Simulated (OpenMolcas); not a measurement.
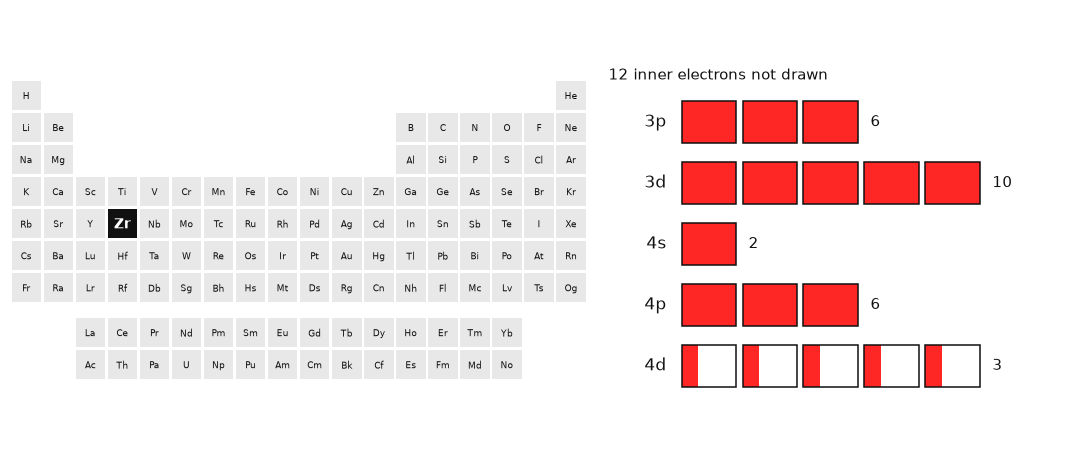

*Left, the place of zirconium in the periodic table; right, the outer shells of the leading configuration of the lowest level: a box for each of the 2l + 1 orbitals, shaded by the share of the shell that is filled, with the electron count at the right.*

# Multiconfigurational calculation: Zr⁺ (part 1 of 2)

System: Zr⁺.
Method: state-averaged CASSCF, active space 3 electrons in the shell 4d, basis ANO-RCC-VTZP, DKH2 scalar Hamiltonian, spin-orbit coupling by RASSI with atomic mean-field integrals (OpenMolcas).

**Output (extracts)**
```
--- SEWARD ---
Basis set label: ZR.ANO-RCC...7S6P4D2F1G.

      Electronic valence basis set:
      ------------------
      Associated Effective Charge  40.000000 au
      Associated Actual Charge     40.000000 au
      Nuclear Model: Point charge

      Shell  nPrim  nBasis  Cartesian Spherical Contaminant
         s      21       7        X
         p      18       6        X
         d      13       4                 X
         f       6       2                 X
         g       4       1                 X
                  Relativistic Douglas-Kroll-Hess integrals:
                    - DKH order of Hamiltonian: 2
                    - DKH order of Properties : 0
                  Atomic mean-field integrals
--- RASSCF ---
Wave function specifications:
      -----------------------------

      Number of closed shell electrons          36
      Number of electrons in active shells       3
      Max number of holes in RAS1 space          0
      Max nr of electrons in RAS3 space          0
      Number of inactive orbitals               18
      Number of active orbitals                  5
      Number of secondary orbitals              45
      Spin quantum number                      1.5
      State symmetry                             1
Orbital specifications:
      -----------------------

      Symmetry species                           1   2
                                                ag  au
      Frozen orbitals                            0   0
      Inactive orbitals                          9   9
      Active orbitals                            5   0
      RAS1 orbitals                              0   0
      RAS2 orbitals                              5   0
      RAS3 orbitals                              0   0
      Secondary orbitals                        22  23
      Deleted orbitals                           0   0
      Number of basis functions                 36  32
      Number of CSFs                            10
      Number of root(s) required                10
      Iter CI   SX   CI       RASSCF       Energy    max ROT     max BLB   max BLB  Level Ln srch  Step   QN
          iter iter root      energy       change     param      element    value   shift minimum  type update
 Nr of preliminary CI iterations:   1
      Total energies have been shifted. Add                -3000.00 au
        1   1    3    0  -595.58711318    0.00E+00   2.32E-07    3  17 1  1.66E-07   0.00   0.00    SX    NO
        2   1    2    0  -595.58711318   -5.91E-12   6.48E-08    7  13 2  6.29E-08   0.00   0.00    SX    NO
        3   1    2    0  -595.58711318   -2.73E-12  -2.14E-08    7  13 2 -5.55E-08   0.00   0.00    SX    NO
        4   1    1    0  -595.58711318    4.55E-13   0.00E+00    7  13 2  1.50E-08   0.00   0.00    SX    NO
      Convergence after  4 iterations
        5   1    1    0  -595.58711318   -1.82E-12   0.00E+00    7  13 2  1.50E-08   0.00   0.00    SX    NO
      Natural orbitals and occupation numbers for root  1
      sym 1:   0.090502   1.000000   0.909498   0.909498   0.090502
      Natural orbitals and occupation numbers for root  2
      sym 1:   0.886387   0.113613   1.000000   0.886387   0.113613
      Natural orbitals and occupation numbers for root  3
      sym 1:   0.799449   1.000000   0.200551   0.200551   0.799449
::    RASSCF root number  1 Total energy:  -3595.59899361
::    RASSCF root number  2 Total energy:  -3595.59899361
::    RASSCF root number  3 Total energy:  -3595.59899361
::    RASSCF root number  4 Total energy:  -3595.59899361
::    RASSCF root number  5 Total energy:  -3595.59899361
::    RASSCF root number  6 Total energy:  -3595.59899361
::    RASSCF root number  7 Total energy:  -3595.59899361
::    RASSCF root number  8 Total energy:  -3595.55939217
::    RASSCF root number  9 Total energy:  -3595.55939217
::    RASSCF root number 10 Total energy:  -3595.55939217
--- RASSCF ---
Wave function specifications:
      -----------------------------

      Number of closed shell electrons          36
      Number of electrons in active shells       3
      Max number of holes in RAS1 space          0
      Max nr of electrons in RAS3 space          0
      Number of inactive orbitals               18
      Number of active orbitals                  5
      Number of secondary orbitals              45
      Spin quantum number                      0.5
      State symmetry                             1
Orbital specifications:
      -----------------------

      Symmetry species                           1   2
                                                ag  au
      Frozen orbitals                            0   0
      Inactive orbitals                          9   9
      Active orbitals                            5   0
      RAS1 orbitals                              0   0
      RAS2 orbitals                              5   0
      RAS3 orbitals                              0   0
      Secondary orbitals                        22  23
      Deleted orbitals                           0   0
      Number of basis functions                 36  32
      Number of CSFs                            40
      Number of root(s) required                40
      Iter CI   SX   CI       RASSCF       Energy    max ROT     max BLB   max BLB  Level Ln srch  Step   QN
          iter iter root      energy       change     param      element    value   shift minimum  type update
 Nr of preliminary CI iterations:   1
        1   1    0    0 -3595.52814895    0.00E+00   0.00E+00   13  19 1  5.10E-03*  0.00   0.00    SX    NO
      Natural orbitals and occupation numbers for root  1
      sym 1:   0.702824   0.600652   0.695100   0.430077   0.571346
      Natural orbitals and occupation numbers for root  2
      sym 1:   0.463956   0.588229   0.697491   0.701578   0.548746
      Natural orbitals and occupation numbers for root  3
      sym 1:   0.694704   0.532127   0.443562   0.700242   0.629365
::    RASSCF root number  1 Total energy:  -3595.55769318
::    RASSCF root number  2 Total energy:  -3595.55769318
::    RASSCF root number  3 Total energy:  -3595.55769318
::    RASSCF root number  4 Total energy:  -3595.55769318
::    RASSCF root number  5 Total energy:  -3595.55769318
::    RASSCF root number  6 Total energy:  -3595.55769318
::    RASSCF root number  7 Total energy:  -3595.55769318
::    RASSCF root number  8 Total energy:  -3595.55769318
::    RASSCF root number  9 Total energy:  -3595.55769318
::    RASSCF root number 10 Total energy:  -3595.54449270
::    RASSCF root number 11 Total energy:  -3595.54449270
::    RASSCF root number 12 Total energy:  -3595.54449270
::    RASSCF root number 13 Total energy:  -3595.54449270
::    RASSCF root number 14 Total energy:  -3595.54449270
::    RASSCF root number 15 Total energy:  -3595.54449270
::    RASSCF root number 16 Total energy:  -3595.54449270
::    RASSCF root number 17 Total energy:  -3595.54449270
::    RASSCF root number 18 Total energy:  -3595.54449270
::    RASSCF root number 19 Total energy:  -3595.54449270
::    RASSCF root number 20 Total energy:  -3595.54449270
::    RASSCF root number 21 Total energy:  -3595.54449270
::    RASSCF root number 22 Total energy:  -3595.54449270
::    RASSCF root number 23 Total energy:  -3595.54449270
::    RASSCF root number 24 Total energy:  -3595.53947374
::    RASSCF root number 25 Total energy:  -3595.53947374
::    RASSCF root number 26 Total energy:  -3595.53947374
::    RASSCF root number 27 Total energy:  -3595.53947374
::    RASSCF root number 28 Total energy:  -3595.53947374
::    RASSCF root number 29 Total energy:  -3595.50489126
::    RASSCF root number 30 Total energy:  -3595.50489126
```

(Continued in part 2.) Outcome of the run: converged.

Run time: the OpenMolcas run behind this needed 15 s (wall time) on one thread of Intel Xeon Platinum 8259CL (Skylake/Cascade Lake). Command: `OMP_NUM_THREADS=1 MOLCAS_MEM=2252 MOLCAS_PROJECT=a pymolcas a.inp > a.log`. The host was shared with other jobs, which can slow a run.
